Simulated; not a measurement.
# LiMnF4: which magnetic order is lowest

Does LiMnF4 prefer parallel or opposed moments?

Method: PBE with U = 4 eV on Mn d; plane-wave spin-polarised DFT, collinear, default PAW files, self-consistent single point.

## Step 1: Set-up

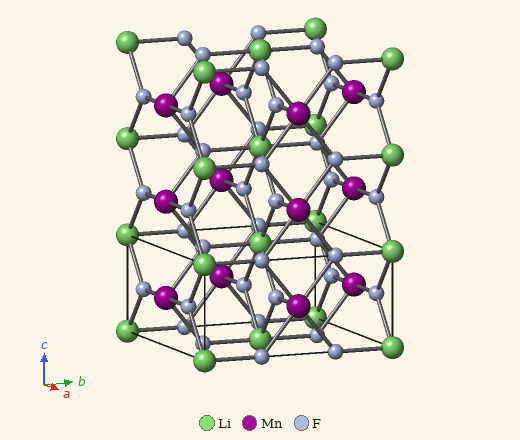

The cell as given, slightly off an axis (lithium green, manganese purple, fluorine light blue). 1×1×3 cells are drawn. This picture shows the conventional cell, with its axes. Some periodic images of atoms are drawn too.

Coordinates:

```cif
data_structure
_symmetry_space_group_name_H-M 'P 1'
_symmetry_Int_Tables_number 1
_cell_length_a 4.5049
_cell_length_b 4.5049
_cell_length_c 3.1068
_cell_angle_alpha 90.000
_cell_angle_beta 90.000
_cell_angle_gamma 92.482
_cell_volume 62.99
loop_
_atom_site_label
_atom_site_type_symbol
_atom_site_fract_x
_atom_site_fract_y
_atom_site_fract_z
_atom_site_occupancy
Li1 Li 0.00000 0.00000 0.00000 1
Mn2 Mn 0.50000 0.50000 0.50000 1
F3 F 0.69640 0.30360 0.00000 1
F4 F 0.30360 0.69640 0.00000 1
F5 F 0.20889 0.20889 0.50000 1
F6 F 0.79111 0.79111 0.50000 1
```

## Step 2: Run 1 (ferro +)

The first start has every moment pointing the same way.

File input.yaml:

```yaml
crystal:
  lattice:
    - [3.11572678, -3.25370924, 0.0]
    - [3.11572678, 3.25370924, 0.0]
    - [0.0, 0.0, 3.10680929]
  atoms:
    - { symbol: Li, position: [0.0, 0.0, 0.0] }
    - { symbol: Mn, position: [0.5, 0.5, 0.5], spin: 4.5 }
    - { symbol: F, position: [0.69640434, 0.30359566, 0.0] }
    - { symbol: F, position: [0.30359566, 0.69640434, 0.0] }
    - { symbol: F, position: [0.20888689, 0.20888689, 0.5] }
    - { symbol: F, position: [0.79111311, 0.79111311, 0.5] }
magnetization:
  spin_polarized: true
kpoints:
  mp_grid: { grid: [6, 6, 8] }
hamiltonian:
  xc: pbe
  hubbard:
    sites: [{ species: Mn, l: d, u_eff: 4.0 }]
    projectors: ortho-atomic
scf:
  occupations: { method: fermi_dirac, width: 0.02 }
checkpoint:
  write: ground.run
  compress: false
  write_wavefunctions: false
  write_every: 100000
```

On the command line:

```console
$ dft run input.yaml --threads 4 --pin off --max-ram 8192MiB --backend cpu --events-out ev --progress --plain --runs-dir out
```

Numbers of over 12 decimals in the logs are rounded to 6 here.

What it wrote:

```text
Engine: dft, x86_64-unknown-linux-gnu
Pseudopotentials: kind: paw
Pseudopotential: Li, paw, valence charge 3, recommended cutoff 420 eV (normal), Li.paw
Pseudopotential: Mn, paw, valence charge 15, recommended cutoff 420 eV (normal), Mn.paw
Pseudopotential: F, paw, valence charge 7, recommended cutoff 420 eV (normal), F.paw
Functional definition: PBE
  parameter kappa = 0.804
  parameter beta = 0.066725
  exchange = pbe_x(kappa = kappa, mu = beta*pi^2/3)
  correlation = pbe_c(beta = beta)
Crystal: 6 atoms, lattice volume = 62.992 Å³
Basis set: ecut = 420 eV, 1235 PW (Γ)
Bands: 32, of which v1, the nominal top of the filled ones, is band 23 counted from 1 (22 counted from 0)
Symmetry: 8 space group operations
Space group: Cmmm (ITA 65), of the structure as read, at distance tolerance 4.0e-5 Å
Magnetic group: BNS 65.481 (UNI 579), of the structure as read, at distance tolerance 4.0e-5 Å
k-points: 65 of 288
Non-local potential: Li, projectors of the file, l = 0: 3, l = 1: 2, l = 2: 1
Non-local potential: Mn, projectors of the file, l = 0: 3, l = 1: 2, l = 2: 3, l = 3: 1
Non-local potential: F, projectors of the file, l = 0: 2, l = 1: 2, l = 2: 1
PAW form: soft (Blöchl's): semilocal exchange-correlation on the pseudo side does not see the compensation charge
PAW one-centre angular grid: Li, 110 points (default); XC on 64 Gauss nodes
PAW one-centre angular grid: Mn, 590 points (default); XC on 64 Gauss nodes
PAW one-centre angular grid: F, 110 points (default); XC on 64 Gauss nodes
Initial density: superposition of atomic densities (chi_scale 0.1, normalization cell, long waves kept (reshape's long-wave potential 0.19 eV rms))
Starting moments: Σ|m| = 4.5 μB on 1 of 6 sites
Initial wavefunctions: pseudopotential atomic-orbital guess
Functional: x = pbe(κ = 0.804, μ = 0.219515), c = pbe(β = 0.066725)
SCF iter   1: F=—  HF=-7358.092894 eV  |F-HF|=—  |Δ(HF+E_count)|=         —  Δρ=4.75e-1 (↑1.66e-1 ↓4.75e-1)  dr2=2.66e2  dr2_m=1.52e1  M=2.187 μB ∫|m|=2.191 μB  β_m=0.30  ethr=3.10e-3  ⟨swp⟩=6.0  Hψ=17454  notcnv=0
preconditioner: auto → Kerker (q_TF=auto, 2.589 Å⁻¹)  [metal: Δε(μ)=0.004 eV  Ē_g=16.534 eV  σ=0.020 eV  W_gap=0.05  n_scr=18 (ndim 8)  ℏωp=28.1 eV  f_vac=0.000  D(μ)=16.09/eV (n_scr^D=330)]
spin=Collinear: Kerker preconditioning applied to the charge; magnetization (m = ρ↑ − ρ↓) channel mixes plain (no charge-response kernel on spin).
SCF iter   2: F=—  HF=-7340.642375 eV  |F-HF|=—  |Δ(HF+E_count)|=    1.75e1  Δρ=1.05e-1 (↑8.52e-2 ↓1.05e-1)  dr2=1.00e1  dr2_m=8.75e-1  M=4.000 μB ∫|m|=4.125 μB  β_m=1.00  ethr=3.10e-3  ⟨swp⟩=4.0  Hψ=13445  notcnv=0  defer=294
SCF iter   3: F=—  HF=-7339.114217 eV  |F-HF|=—  |Δ(HF+E_count)|=    1.53e0  Δρ=5.05e-2 (↑4.36e-2 ↓5.05e-2)  dr2=2.81e0  dr2_m=2.69e-2  M=4.000 μB ∫|m|=4.178 μB  β_m=1.00  ethr=3.10e-3  ⟨swp⟩=3.5  Hψ=9665  notcnv=0  defer=493
SCF iter   4: F=—  HF=-7339.452220 eV  |F-HF|=—  |Δ(HF+E_count)|=   3.38e-1  Δρ=2.71e-2 (↑2.71e-2 ↓1.66e-2)  dr2=9.11e-1  dr2_m=6.04e-2  M=4.000 μB ∫|m|=4.239 μB  β_m=0.30  ethr=3.10e-3  ⟨swp⟩=3.9  Hψ=9414  notcnv=0  defer=528
Mixer restart at iter 4: flushing history
spin-set hold released at iteration 4 (site moments contracting): the magnetisation degrees of freedom join the quasi-Newton model from the next iteration; the mixer history was flushed
SCF iter   5: F=—  HF=-7339.533009 eV  |F-HF|=—  |Δ(HF+E_count)|=   8.08e-2  Δρ=9.63e-3 (↑9.03e-3 ↓9.63e-3)  dr2=1.54e-1  dr2_m=1.42e-2  M=4.000 μB ∫|m|=4.213 μB  β_m=0.43  ethr=1.98e-3  ⟨swp⟩=2.1  Hψ=5869  notcnv=0  defer=532
SCF iter   6: F=—  HF=-7339.796315 eV  |F-HF|=—  |Δ(HF+E_count)|=   2.63e-1  Δρ=6.20e-3 (↑4.91e-3 ↓6.20e-3)  dr2=6.09e-2  dr2_m=2.03e-3  M=4.000 μB ∫|m|=4.187 μB  β_m=0.66  ethr=3.35e-4  ⟨swp⟩=2.5  Hψ=5841  notcnv=0  defer=532
SCF iter   7: F=—  HF=-7339.887699 eV  |F-HF|=—  |Δ(HF+E_count)|=   9.14e-2  Δρ=2.58e-3 (↑2.58e-3 ↓1.56e-3)  dr2=8.44e-3  dr2_m=7.85e-4  M=4.000 μB ∫|m|=4.156 μB  β_m=0.83  ethr=1.32e-4  ⟨swp⟩=2.7  Hψ=7125  notcnv=0  defer=532
SCF iter   8: F=—  HF=-7339.892253 eV  |F-HF|=—  |Δ(HF+E_count)|=   4.55e-3  Δρ=8.15e-4 (↑6.53e-4 ↓8.15e-4)  dr2=1.70e-3  dr2_m=2.75e-5  M=4.000 μB ∫|m|=4.149 μB  β_m=0.91  ethr=1.84e-5  ⟨swp⟩=2.5  Hψ=7815  notcnv=0  defer=536
SCF iter   9: F=—  HF=-7339.892745 eV  |F-HF|=—  |Δ(HF+E_count)|=   4.92e-4  Δρ=4.71e-4 (↑4.23e-4 ↓4.71e-4)  dr2=3.89e-4  dr2_m=4.14e-6  M=4.000 μB ∫|m|=4.146 μB  β_m=0.86  ethr=3.70e-6  ⟨swp⟩=2.0  Hψ=6037  notcnv=0  defer=536
SCF iter  10: F=—  HF=-7339.892741 eV  |F-HF|=—  |Δ(HF+E_count)|=   3.68e-6  Δρ=1.36e-4 (↑1.13e-4 ↓1.36e-4)  dr2=3.04e-5  dr2_m=8.49e-7  M=4.000 μB ∫|m|=4.145 μB  β_m=0.93  ethr=8.45e-7  ⟨swp⟩=2.0  Hψ=6244  notcnv=0  defer=536
SCF iter  11: F=—  HF=-7339.892753 eV  |F-HF|=—  |Δ(HF+E_count)|=   1.22e-5  Δρ=7.79e-5 (↑5.69e-5 ↓7.79e-5)  dr2=8.19e-6  dr2_m=2.89e-7  M=4.000 μB ∫|m|=4.145 μB  β_m=0.96  ethr=6.61e-8  ⟨swp⟩=2.0  Hψ=5763  notcnv=0  defer=536
SCF iter  12: F=—  HF=-7339.892755 eV  |F-HF|=—  |Δ(HF+E_count)|=   2.08e-6  Δρ=4.02e-5 (↑4.02e-5 ↓3.80e-5)  dr2=2.78e-6  dr2_m=4.16e-8  M=4.000 μB ∫|m|=4.146 μB  β_m=0.88  ethr=1.78e-8  ⟨swp⟩=2.0  Hψ=5924  notcnv=0  defer=536
SCF iter  13: F=—  HF=-7339.892755 eV  |F-HF|=—  |Δ(HF+E_count)|=   2.74e-8  Δρ=2.70e-5 (↑2.70e-5 ↓1.26e-5)  dr2=6.25e-7  dr2_m=3.99e-8  M=4.000 μB ∫|m|=4.146 μB  β_m=0.91  ethr=6.04e-9  ⟨swp⟩=2.0  Hψ=5773  notcnv=0  defer=536
SCF iter  14: F=—  HF=-7339.892755 eV  |F-HF|=—  |Δ(HF+E_count)|=   2.56e-8  Δρ=9.28e-6 (↑9.28e-6 ↓7.83e-6)  dr2=2.26e-7  dr2_m=2.06e-9  M=4.000 μB ∫|m|=4.146 μB  β_m=0.80  ethr=1.36e-9  ⟨swp⟩=2.0  Hψ=6389  notcnv=0  defer=536
SCF iter  15: F=-7339.892755 eV  HF=-7339.892755 eV  |F-HF|=3.14e-8  |Δ(HF+E_count)|=   3.24e-8  Δρ=4.05e-6 (↑4.05e-6 ↓2.56e-6)  dr2=4.11e-8  dr2_m=6.61e-10  M=4.000 μB ∫|m|=4.146 μB  ethr=2.17e-10  ⟨swp⟩=2.0  Hψ=7670  notcnv=0
SCF 1 converged in 15 iterations: F = -7339.892755 eV  dr2 = 4.11e-8
  greatest PAW one-centre occupation: 1.001 electrons in one spin orbital (limit 2), on the Mn atom at site 1 (counted from 0), in its partial waves of l = 1
SCF converged after 15 iterations
Magnetization: 4.0000 μB (25.0000 up, 21.0000 down)
Absolute magnetization: 4.1534 μB (∫|ρ↑−ρ↓|, with the PAW one-centre terms)
Spin contamination: 0.0365 ħ² per cell (⟨S²⟩ above its minimum at these occupations)
Per-site moments (μB) at R_I (Å): [(0.00120595, 0.814945), (3.247464, 0.748299), (0.049244, 0.814945), (0.049244, 0.814945), (-0.00471849, 0.748299), (-0.00471849, 0.748299)]
Free energy (F): -7339.892755 eV
Harris-Foulkes:  -7339.892755 eV  (|F-HF|=3.14e-8)
Internal energy: -7339.892755 eV  (E = F + TS)
E sigma→0 (E₀):  -7339.892755 eV
Fermi energy:    4.898204 eV
--- Per-component energies (eV) ---
  E_band       = -612.627759
  E_kinetic    = 1145.195794
  E_local      = -5065.160113  (includes V_loc(G=0)·N_el)
  E_nonlocal   = 505.876432
  E_hartree    = 1973.858618
  E_xc         = -441.838850
  E_vxc        = -565.991338  (∫ρ·V_xc dr)
  E_hubbard    = 1.503059  (on-site DFT+U / exact-exchange correction)
  E_vhub       = -6.946151  (the Hubbard potential's part of the band-sum identity)
  E_paw        = -2123.199525  (= ΣΔE_a)
  E_vpaw       = -573.335285  (= ΣTr[D̂ρ^β])
  E_aug_tail   = 0.008339  (compensation charges beyond the density's cutoff)
  E_ewald      = -3336.136509
  E_smearing   = -0.000000  (= −TS)
  E_closure    = -0.000000  (closes the sum)
  Σ components = -7339.892755   (vs F -7339.892755, Δ=0.00e0)
Occupation matrices written to <dir>
```

Elapsed: 4.6 s, on 4 threads of Intel Xeon Platinum 8559C (Emerald Rapids), shared host; peak memory 0.58 GiB.

Site moment by atom:

```csv
atom,site moment (μB)
Li1,0.00
Mn2,3.25
F3,0.05
F4,0.05
F5,0.00
F6,0.00
```

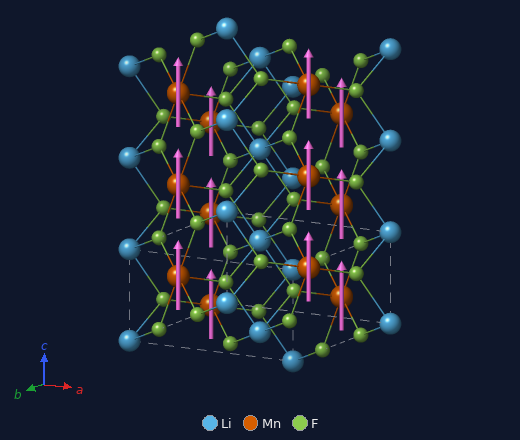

Site moment as arrows, the longest 3.25 μB. Up and down stand for the sign. Arrows give size and sign along the axis of quantisation, drawn up and down the page. 1×1×3 conventional cells are drawn. Some periodic images of atoms are drawn too.

The run ends ferromagnetic, with moments up to 3.25 μB.

## Step 3: Start 2: antiferro q=(1/2,1/2,1/2) +−

Wavevectors q are in fractions of the reciprocal vectors of the first cell as typed.

Now an order with opposed moments, at the same cutoff and smearing.

To compare like with like, the orbital state of the lowest run so far is carried over.

This order needs a doubled cell of 12 atoms.

File input.yaml:

```yaml
crystal:
  lattice:
    - [6.23145356, -6.50741848, 0.0]
    - [6.23145356, 0.0, 0.0]
    - [3.11572678, -3.25370924, 3.10680929]
  atoms:
    - { symbol: Li, position: [0.0, 0.0, 0.0] }
    - { symbol: Li, position: [0.5, 0.0, 0.0] }
    - { symbol: Mn, position: [0.75, 0.5, 0.5], spin: 4.5 }
    - { symbol: Mn, position: [0.25, 0.5, 0.5], spin: -4.5 }
    - { symbol: F, position: [0.19640434, 0.30359566, 0.0] }
    - { symbol: F, position: [0.69640434, 0.30359566, 0.0] }
    - { symbol: F, position: [0.80359566, 0.69640434, 0.0] }
    - { symbol: F, position: [0.30359566, 0.69640434, 0.0] }
    - { symbol: F, position: [0.75, 0.20888689, 0.5] }
    - { symbol: F, position: [0.25, 0.20888689, 0.5] }
    - { symbol: F, position: [0.75, 0.79111311, 0.5] }
    - { symbol: F, position: [0.25, 0.79111311, 0.5] }
magnetization:
  spin_polarized: true
kpoints:
  mp_grid: { grid: [5, 5, 10] }
hamiltonian:
  xc: pbe
  hubbard:
    occupation_matrices:
      a1_more:
        matrix:
          - [0.8021, 0.0, 0.0, 0.2762, 0.0]
          - [0.0, 0.9963, 0.0, 0.0, 0.0]
          - [0.0, 0.0, 0.9946, 0.0, 0.0]
          - [0.2762, 0.0, 0.0, 0.6021, 0.0]
          - [0.0, 0.0, 0.0, 0.0, 0.9956]
      a1_less:
        matrix:
          - [0.1065, 0.0, 0.0, -0.0955, 0.0]
          - [0.0, 0.0834, 0.0, 0.0, 0.0]
          - [0.0, 0.0, 0.1404, 0.0, 0.0]
          - [-0.0955, 0.0, 0.0, 0.173, 0.0]
          - [0.0, 0.0, 0.0, 0.0, 0.082]
    sites:
      - { site: 2, l: d, u_eff: 4.0, starting_ns: [{ spin: up, occupation_matrix: a1_more }, { spin: down, occupation_matrix: a1_less }] }
      - { site: 3, l: d, u_eff: 4.0, starting_ns: [{ spin: up, occupation_matrix: a1_less }, { spin: down, occupation_matrix: a1_more }] }
    projectors: ortho-atomic
scf:
  occupations: { method: fermi_dirac, width: 0.02 }
  lower_state_search: "off"
checkpoint:
  write: ground.run
  compress: false
  write_wavefunctions: false
  write_every: 100000
```

What it wrote:

```text
[...]
Crystal: 12 atoms, lattice volume = 125.983 Å³
Basis set: ecut = 420 eV, 2451 PW (Γ)
Bands: 63, of which v1, the nominal top of the filled ones, is band 46 counted from 1 (45 counted from 0)
Symmetry: 8 space group operations
[...]
k-points: 54 of 250
[...]
Starting moments: Σ|m| = 9 μB on 2 of 12 sites
Starting magnetic order: antiferromagnet; a translation exchanges its spin sublattices: spin-degenerate at every k-point
[...]
SCF iter   1: F=—  HF=-14716.809043 eV  |F-HF|=—  |Δ(HF+E_count)|=         —  Δρ=3.60e-1 (↑3.60e-1 ↓3.60e-1)  dr2=5.42e2  dr2_m=3.23e1  M=0.000 μB ∫|m|=2.585 μB  β_m=0.30  ethr=3.10e-3  ⟨swp⟩=5.8  Hψ=13114  notcnv=0  defer=56
[...]
SCF iter   2: F=—  HF=-14684.262272 eV  |F-HF|=—  |Δ(HF+E_count)|=    3.25e1  Δρ=1.02e-1 (↑1.02e-1 ↓1.02e-1)  dr2=2.46e1  dr2_m=1.78e0  M=0.000 μB ∫|m|=7.873 μB  β_m=1.00  ethr=3.10e-3  ⟨swp⟩=4.1  Hψ=10499  notcnv=0  defer=361
[...]
spin=Collinear: Resta preconditioning applied to the charge; magnetization (m = ρ↑ − ρ↓) channel mixes plain (no charge-response kernel on spin).
SCF iter   3: F=—  HF=-14679.213025 eV  |F-HF|=—  |Δ(HF+E_count)|=    5.05e0  Δρ=5.12e-2 (↑5.12e-2 ↓5.12e-2)  dr2=7.20e0  dr2_m=4.07e-2  M=0.000 μB ∫|m|=7.980 μB  β_m=1.00  ethr=3.10e-3  ⟨swp⟩=4.0  Hψ=7356  notcnv=0  defer=574
[...]
SCF iter  13: F=-14679.754879 eV  HF=-14679.754879 eV  |F-HF|=3.73e-10  |Δ(HF+E_count)|=   9.21e-8  Δρ=1.75e-6 (↑1.75e-6 ↓1.75e-6)  dr2=9.38e-9  dr2_m=3.80e-10  M=0.000 μB ∫|m|=8.093 μB  ethr=1.09e-10  ⟨swp⟩=3.0  Hψ=7437  notcnv=0
SCF 1 converged in 13 iterations: F = -14679.754879 eV  dr2 = 9.38e-9
[...]
SCF converged after 13 iterations
Magnetization: 0.0000 μB (46.0000 up, 46.0000 down)
Absolute magnetization: 8.1117 μB (∫|ρ↑−ρ↓|, with the PAW one-centre terms)
[...]
Per-site moments (μB) at R_I (Å): [(-3.3643423104575137e-17, 0.814945), (3.364342310457515e-17, 0.814945), (3.238960, 0.748299), (-3.238960, 0.748299), (-1.6690749474698513e-17, 0.814945), (-2.5704712675926634e-17, 0.814945), (-3.126986441366048e-17, 0.814945), (7.231583533210579e-17, 0.814945), (-0.00495561, 0.748299), (0.00495561, 0.748299), (-0.00495561, 0.748299), (0.00495561, 0.748299)]
Free energy (F): -14679.754879 eV
[...]
Internal energy: -14679.754879 eV  (E = F + TS)
E sigma→0 (E₀):  -14679.754879 eV
Fermi energy:    4.742255 eV
[...]
--- Specified on-site occupations, and those of the state reported ---
  electrons in the specified blocks: 9.9520 specified, 9.9476 found
  site 2 (l=d) ↑: largest change of an orbital's occupation 0.0071; electrons 4.3907 specified, 4.3845 found; spectral distance 0.0072
  site 3 (l=d) ↓: largest change of an orbital's occupation 0.0071; electrons 4.3907 specified, 4.3845 found; spectral distance 0.0072
[...]
Occupation matrices written to <dir>
```

The job ended after 7.5 s (4 threads; peak memory 1.1 GiB).

Site moment by atom:

```csv
atom,site moment (μB)
Li1,0.00
Li2,0.00
Mn3,3.24
Mn4,-3.24
F5,0.00
F6,0.00
F7,0.00
F8,0.00
F9,0.00
F10,0.00
F11,0.00
F12,0.00
```

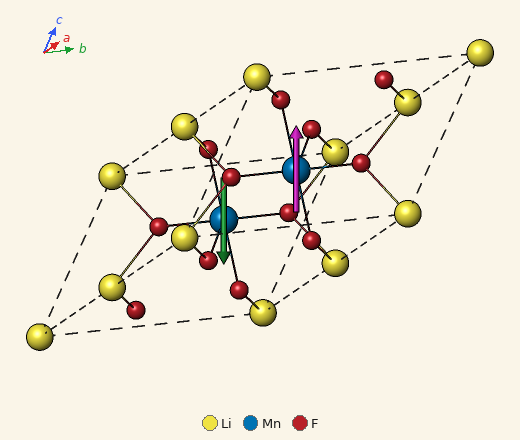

Site moment as arrows, the longest 3.24 μB. Up and down stand for the sign. Arrows give size and sign along the axis of quantisation, drawn up and down the page. The two directions have two colours. Bonds to atoms that aren't drawn are left out. Some periodic images of atoms are drawn too.

The run ends antiferromagnetic, with moments up to 3.24 μB, 2.55 meV an atom above the first run in free energy.

## Step 4: Start 3: antiferro q=(0,1/2,0) +−

A self-consistent run from these starting moments shows which magnetic state they lead to.

The shells start from the occupation matrices of the lowest run so far, in the hope that the orders share one orbital state.

This order needs a doubled cell of 12 atoms.

This run holds the same structure in another cell (a 9.010 → 4.505 Å, b 6.231 → 9.010 Å, c 5.472 → 3.107 Å, α 55.3 → 90.0°, β 34.6 → 90.0°, γ 46.2 → 92.5°).

input.yaml, the sections that differ from step 3:

```yaml
crystal:
  lattice:
    - [3.11572678, -3.25370924, 0.0]
    - [6.23145356, 6.50741848, 0.0]
    - [0.0, 0.0, 3.10680929]
  atoms:
    - { symbol: Li, position: [0.0, 0.0, 0.0] }
    - { symbol: Li, position: [0.0, 0.5, 0.0] }
    - { symbol: Mn, position: [0.5, 0.25, 0.5], spin: 4.5 }
    - { symbol: Mn, position: [0.5, 0.75, 0.5], spin: -4.5 }
    - { symbol: F, position: [0.69640434, 0.15179783, 0.0] }
    - { symbol: F, position: [0.69640434, 0.65179783, 0.0] }
    - { symbol: F, position: [0.30359566, 0.34820217, 0.0] }
    - { symbol: F, position: [0.30359566, 0.84820217, 0.0] }
    - { symbol: F, position: [0.20888689, 0.104443445, 0.5] }
    - { symbol: F, position: [0.20888689, 0.604443445, 0.5] }
    - { symbol: F, position: [0.79111311, 0.395556555, 0.5] }
    - { symbol: F, position: [0.79111311, 0.895556555, 0.5] }
kpoints:
  mp_grid: { grid: [6, 3, 8] }
# magnetization, hamiltonian, scf, checkpoint: as in step 3
```

What it wrote:

```text
[...]
Crystal: 12 atoms, lattice volume = 125.983 Å³
Basis set: ecut = 420 eV, 2463 PW (Γ)
Bands: 63, of which v1, the nominal top of the filled ones, is band 46 counted from 1 (45 counted from 0)
Symmetry: 4 space group operations
[...]
k-points: 50 of 144
[...]
Starting moments: Σ|m| = 9 μB on 2 of 12 sites
[...]
Free energy (F): -14679.786402 eV
[...]
Internal energy: -14679.786402 eV  (E = F + TS)
E sigma→0 (E₀):  -14679.786402 eV
Fermi energy:    4.998168 eV
[...]
--- Specified on-site occupations, and those of the state reported ---
  electrons in the specified blocks: 9.9520 specified, 9.9525 found
[...]
Occupation matrices written to <dir>
[key lines of the parts left out:]
SCF converged after 13 iterations
Magnetization: 0.0000 μB (46.0000 up, 46.0000 down)
```

Elapsed: 6.7 s, on 4 threads; peak memory 0.96 GiB; 25 s of CPU time.

Site moment by atom:

```csv
atom,site moment (μB)
Li1,0.00
Li2,0.00
Mn3,3.25
Mn4,-3.25
F5,0.05
F6,-0.05
F7,0.05
F8,-0.05
F9,0.00
F10,0.00
F11,0.00
F12,0.00
```

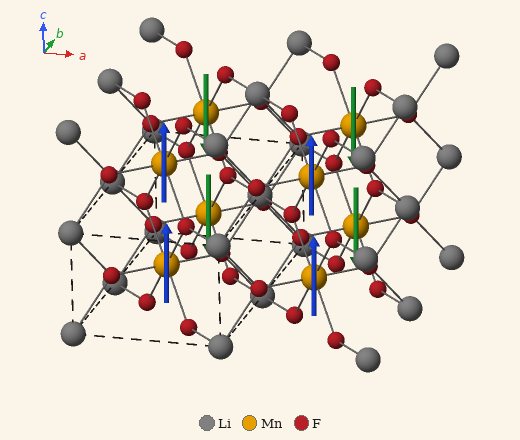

Site moment as arrows, the longest 3.25 μB. Up and down stand for the sign. Arrows give size and sign along the axis of quantisation, drawn up and down the page. The two directions have two colours. 2×1×2 cells are drawn. Some periodic images of atoms are drawn too.

The run ends antiferromagnetic, with moments up to 3.25 μB, 0.0743 meV an atom below the first run in free energy.

(Continued in part 2 of 2.)

[Logs and program files are shortened in this print: banners, set-up blocks, solver, clock and traceback lines can be left out without a mark of their own.]

[Logs are printed without paths, hosts, clocks, repeated set-up lines and the standing remarks that a program may print on its own settings, such as how far it seeks lower states.]

[Hosts, paths, dates, database ids (printed as entryN), source tags and the programs' standing remarks are cut or masked in the printed files.]

[Where a cell is said to come from a database of computed structures, the database is the Materials Project.]
